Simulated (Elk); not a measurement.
# Single-point calculation, with input and output: Sr

The run: single-point calculation of Sr (Fm-3m, 1 atom in the cell). Method and program: DFT, PBEsol, all-electron APW+lo, Dirac cores, scalar-relativistic bands; ground state, no spin polarisation (Elk 11.2.3 (patched build)).

The structure derives from an entry of the Crystallography Open Database. It belongs to a series of runs on one base structure; here: rgkmax = 4.5.

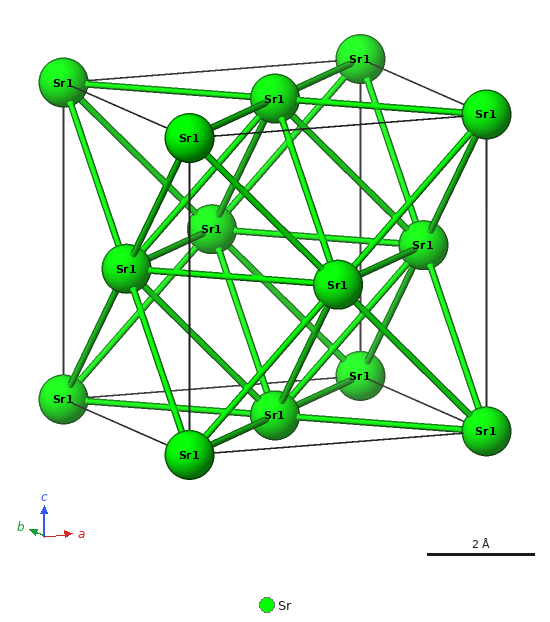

Fig. 1: The structure (ball-and-stick view of the cell 4 times as large as that of the calculation, set on its symmetry axes, seen slightly off an axis; atoms are numbered from 1 in the order of the input). Near neighbours in the crystal (not all of them lie inside the picture): Sr has 12 Sr at 4.30 Å.

## Input (elk.in)
```
tasks
  0

xctype
  22

rgkmax
  4.5

gmaxvr
  14.0

lmaxapw
  9

lmaxo
  7

lmaxi
  2

nrmtscf
  1.5

lradstp
  4

nempty
  5

epspot
  1e-06

epsengy
  0.0001

maxscl
  150

swidth
  0.001

sppath
  './'

avec
  0.00000000000 5.74920827526 5.74920827526
  5.74920827526 0.00000000000 5.74920827526
  5.74920827526 5.74920827526 0.00000000000

atoms
  1
  'Sr.in'
  1
  0.000000000000 0.000000000000 0.000000000000   0.000 0.000 0.000

ngridk
  8 8 8
```

Launched with:
```bash
OMP_NUM_THREADS=1 elk
```

## Standard output
```
┌─────────────────────────────────┐
│ Elk code version 11.2.3 started │
└─────────────────────────────────┘

Info(readinput): the functional depends on the density's gradient
 twice the muffin-tin radial points are taken where nrmtscf is not given

┌──────────────────┐
│ Current task : 0 │
└──────────────────┘

┌──────────────────┐
│ Elk code stopped │
└──────────────────┘
```

## INFO.OUT (set-up, first and last loops)
```
┌─────────────────────────┐
│ Elk code version 11.2.3 │
└─────────────────────────┘

All units are atomic (Hartree, Bohr, etc.)

┌─────────────────────────────────────────────────┐
│ Ground-state run starting from atomic densities │
└─────────────────────────────────────────────────┘

Lattice vectors :
   0.000000000       5.749208275       5.749208275
   5.749208275       0.000000000       5.749208275
   5.749208275       5.749208275       0.000000000

Reciprocal lattice vectors :
 -0.5464391797      0.5464391797      0.5464391797
  0.5464391797     -0.5464391797      0.5464391797
  0.5464391797      0.5464391797     -0.5464391797

Unit cell volume      :    380.0617132
Brillouin zone volume :   0.6526577259

Muffin-tin inner radius fraction :   0.1000000000E-01

Nuclei treated as point charges

Species : 1 (Sr)
 parameters loaded from : Sr.in
 name : strontium
 nuclear charge    :   -38.00000000
 electronic charge :    38.00000000
 atomic mass :    159721.4892
 muffin-tin radius :    2.600000000
 number of radial points in muffin-tin :    897
 inner part over the whole radius :   0.9487765525E-02
 number on inner part of muffin-tin    :    641
 approximate nuclear radius :   0.8067967193E-04
 number of mesh points to nuclear radius :    326
 atomic positions (lattice), magnetic fields (Cartesian) :
  1 :   0.00000000  0.00000000  0.00000000    0.00000000  0.00000000  0.00000000

Total number of atoms per unit cell :    1
Total muffin-tin volume :    73.62217664
 ratio of muffin-tin to unit cell volume :   0.1937111108

Spin treatment :
 spin-unpolarised

Number of Bravais lattice symmetries :   48
Number of crystal symmetries         :   48
Crystal has inversion symmetry
Real symmetric eigensolver will be used

k-point grid :      8     8     8
k-point offset :    0.000000000       0.000000000       0.000000000
k-point set is reduced with full crystal symmetry group
Total number of k-points :       29

Muffin-tin radius times maximum |G+k| :    4.500000000
 using average radius
Maximum |G+k| for APW functions       :    1.730769231
Maximum (1/2)|G+k|²                   :    1.497781065
Maximum |G| for potential and density :    14.00000000
Constant for pseudocharge density :    9
 order of it for each species :   16
 order of it for pair densities of each species (exact exchange by exxq0 0: 17) :    4
Radial integration step length :    4

G-vector grid sizes :     40    40    40
Number of G-vectors :    17573

Maximum angular momentum used for
 APW functions            :    9
 outer part of muffin-tin :    7
 inner part of muffin-tin :    2

Total nuclear charge    :   -38.00000000
Total core charge       :    28.00000000
Total valence charge    :    10.00000000
Total excess charge     :    0.000000000
Total electronic charge :    38.00000000

Effective Wigner radius, rₛ :    1.336576965

Number of empty states         :      5
Total number of valence states :     11
Total number of core states    :     28

Third-order local-orbitals added for an l without core states : T
Total number of local-orbitals :     13

Exchange-correlation functional :     22     0     0
 PBEsol, Phys. Rev. Lett. 100, 136406 (2008)
 gradient requirement :    1
 generalised gradient approximation (GGA)

Smearing type :    3
 Fermi-Dirac
Smearing width :   0.1000000000E-02
Effective electronic temperature (K) :    315.7750248

Mixing type :    3
 Broyden mixing, J. Phys. A: Math. Gen. 17, L317 (1984)

Kohn-Sham potential initialised from atomic data

┌──────────────────────────────┐
│ Self-consistent loop started │
└──────────────────────────────┘

┌─────────────────┐
│ Loop number : 1 │
└─────────────────┘

Energies :
 Fermi                       :     0.73808353865108E-01
 sum of occupied eigenvalues :     -1878.4321181545
 electron kinetic            :      3273.0749773037
 core electron kinetic       :      3225.9472622088
 Coulomb                     :     -6347.7368120599
 Coulomb potential           :     -5015.8687216319
 nuclear-nuclear             :     -287.88924135207
 electron-nuclear            :     -7108.1564274587
 Hartree                     :      1048.3088567508
 Madelung                    :     -3839.8024512439
 xc potential                :     -135.63837382624
 exchange                    :     -101.06923965413
 correlation                 :     -2.1488381233352
 electron entropic           :    -0.10465594737699E-03
 total energy                :     -3177.8800171896

Charges :
 core                        :    28.00000000
 valence                     :    10.00000000
 interstitial                :    2.241410796
 muffin-tins (core leakage)
  species : 1 (Sr)
   atom 1                    :    35.75858920     (  0.2794036492E-04)
 total in muffin-tins        :    35.75858920
 total calculated charge     :    37.99997176
 total charge                :    38.00000000
 error                       :   0.2823832081E-04

[... loops left out ...]

┌──────────────────┐
│ Loop number : 12 │
└──────────────────┘

Energies :
 Fermi                       :     0.97011059396571E-01
 sum of occupied eigenvalues :     -1877.9656011635
 electron kinetic            :      3273.1614282370
 core electron kinetic       :      3225.8350070918
 Coulomb                     :     -6347.7634399584
 Coulomb potential           :     -5015.5789026738
 nuclear-nuclear             :     -287.88924135207
 electron-nuclear            :     -7108.5062172017
 Hartree                     :      1048.6320185954
 Madelung                    :     -3839.9739886215
 xc potential                :     -135.54812672665
 exchange                    :     -101.08049846105
 correlation                 :     -2.1491954112701
 electron entropic           :    -0.98364439221653E-04
 total energy                :     -3177.8318039581

Charges :
 core                        :    28.00000000
 valence                     :    10.00000000
 interstitial                :    2.223999493
 muffin-tins (core leakage)
  species : 1 (Sr)
   atom 1                    :    35.77600051     (  0.2742367962E-04)
 total in muffin-tins        :    35.77600051
 total calculated charge     :    37.99996885
 total charge                :    38.00000000
 error                       :   0.3114715005E-04

┌──────────────────────────────┐
│ Self-consistent loop stopped │
└──────────────────────────────┘

Wrote STATE.OUT
```

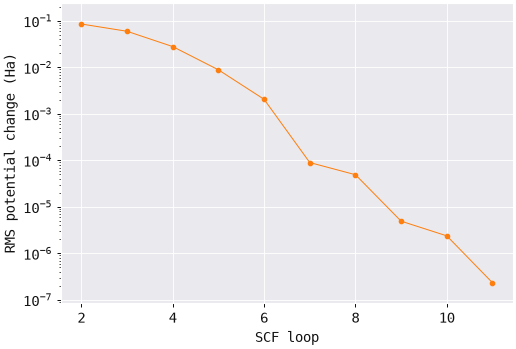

Fig. 2: Convergence of the self-consistent field: RMS potential change against the SCF loop. The residual falls at every step.

## Key numbers

| quantity | value |
| --- | --- |
| outcome | converged |
| space group (tolerance 0.01 Å) | Fm-3m (225) |
| total energy | −3177.831804 hartree |
| Fermi energy | 0.097011 hartree |
| hardware | 1 thread of AMD EPYC (Zen 3), 64 GiB of memory available, shared host |
| wall time | 5 s |
| peak memory | 0.07 GiB |

## Remarks

Settings chosen away from the usual ones: rgkmax = 4.5. These settings are looser than, or depart from, a standard set-up, so the numbers are not reference values for this system.
